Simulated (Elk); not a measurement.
# TiAl: 7 runs along one coordinate

System: TiAl (P4/mmm, 2 atoms in the cell).
Method: Kohn-Sham DFT of a periodic cell, PBEsol, APW+lo converged, no spin polarisation (Elk 11.2.3 (patched build)).

The 7 runs differ only in the geometry, by an even scaling of the cell at fixed fractional positions. The structure derives from an entry of the Crystallography Open Database.

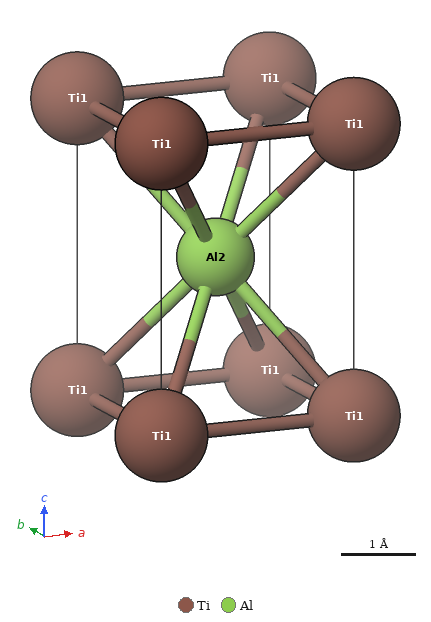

Figure 1. The structure of run 4 (ball-and-stick view of the cell of the calculation, seen slightly off an axis; atoms are numbered from 1 in the order of the input).

### Input of run 4
```
tasks
  0

xctype
  22

rgkmax
  10.0

gmaxvr
  20.0

lmaxapw
  10

lmaxo
  10

nrmtscf
  1.5

nxlo
  2

lorbcnd
  .true.

nempty
  8

epspot
  1e-06

epsengy
  1e-05

maxscl
  120

stype
  3

swidth
  0.001837466

tforce
  .true.

sppath
  './'

avec
  5.36171993340 0.00000000000 0.00000000000
  0.00000000000 5.36171993340 0.00000000000
  0.00000000000 0.00000000000 7.67058731247

atoms
  2
  'Ti.in'
  1
  0.0000000000 0.0000000000 0.0000000000   0.000 0.000 0.000
  'Al.in'
  1
  0.5000000000 0.5000000000 0.5000000000   0.000 0.000 0.000

ngridk
  9 9 7
```

Command:
```bash
OMP_NUM_THREADS=2 elk
```

Lattice vectors (Å) and fractional positions of run 4:
```
   2.837300    0.000000    0.000000
   0.000000    2.837300    0.000000
   0.000000    0.000000    4.059100
Ti  0.000000  0.000000  0.000000
Al  0.500000  0.500000  0.500000
```

Run 3 has the same physical settings and fractional positions; its lattice vectors (Å) are:
```
   2.818257    0.000000    0.000000
   0.000000    2.818257    0.000000
   0.000000    0.000000    4.031857
```

### Results, with one run withheld

| run | volume per atom (Å³) | free energy per atom, from the lowest run given (meV) |
| --- | --- | --- |
| 1 | 15.358 | 4.23 |
| 2 | 15.685 | 0.00 |
| 3 | 16.012 | ? |
| 4 | 16.338 | 6.77 |
| 5 | 16.665 | 16.81 |
| 6 | 16.992 | 30.72 |
| 7 | 17.319 | 48.13 |

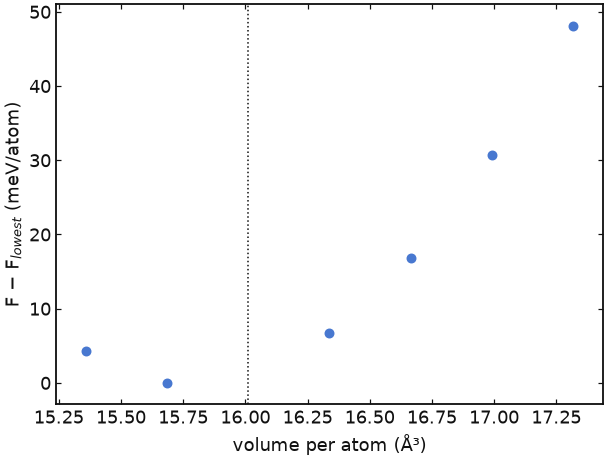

Figure 2. Free energy per atom of the runs given; the dotted line marks run 3.

Estimate the energy of run 3 from the others.

A cubic polynomial in V^(−2/3) (the Birch–Murnaghan form), fitted to the 6 runs given, misses them by under 0.01 meV per atom. With x = V^(−2/3) − 0.15512 Å⁻², it reads F = 7.5214 − 4047.6 x + 5.2949e+05 x² − 99897 x³ (meV per atom). At run 3 it gives 1.03 meV per atom, and the run itself gives 1.02. The fit has its minimum at 15.781 Å³ per atom, where V d²F/dV² gives 120 GPa. Cell shape and fractional positions are held, so this is the stiffness under even scaling; the relaxed bulk modulus wasn't computed.

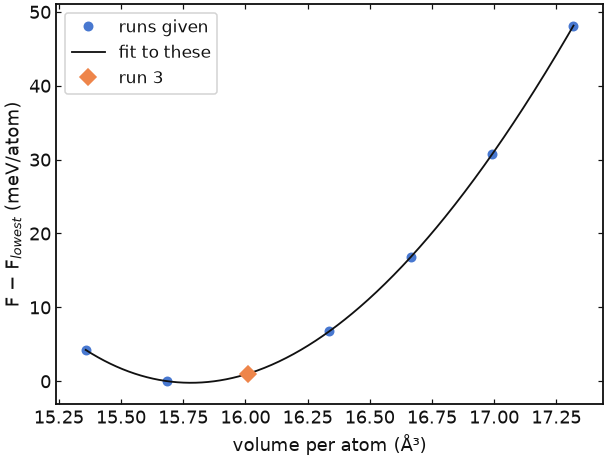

Figure 3. The fit and the withheld run.

### End of the output (run 3)
```
[...]
 core                        :    14.00000000
 valence                     :    21.00000000
 interstitial                :    3.284325498
 muffin-tins (core leakage)
  species : 1 (Ti)
   atom 1                    :    20.40802124     ( -0.7573440257E-06)
  species : 2 (Al)
   atom 1                    :    11.30765326     (  0.4886264690E-03)
 total in muffin-tins        :    31.71567450
 total calculated charge     :    34.99951099
 total charge                :    35.00000000
 error                       :   0.4890074477E-03

┌──────────────────────────────┐
│ Self-consistent loop stopped │
└──────────────────────────────┘

Warning : core states of species 2 leak from the muffin-tin :   0.4886264690E-03

Wrote STATE.OUT

Warning : forces can be off the total's slope at a low rgkmax or by a GGA

Forces :
 species :    1 (Ti)
  atom :    1
   Hellmann-Feynman          :     0.00000000    0.00000000    0.00000000
   IBS                       :     0.00000000    0.00000000    0.00000000
   total force               :     0.00000000    0.00000000    0.00000000
   total magnitude           :     0.00000000
 species :    2 (Al)
  atom :    1
   Hellmann-Feynman          :    -0.00000000    0.00000000    0.00000000
   IBS                       :     0.00000000    0.00000000    0.00000000
   total force               :     0.00000000    0.00000000    0.00000000
   total magnitude           :     0.00000000
```

Warnings of the run: core states of species 2 leak from the muffin-tin; forces can be off the total's slope: 2 to 8 per cent in diamond at rgkmax 7 and under, 4e-4 Ha/bohr in iron by PBE: check them with a larger rgkmax.

Cost: 7 timed runs behind this (PBEsol equation of state; inputs of 2 atoms) took 41 to 46 s of wall time each (median 42 s), on 2 threads of Intel Xeon 6975P-C (Granite Rapids). The hosts were shared with other jobs, which can slow a run.
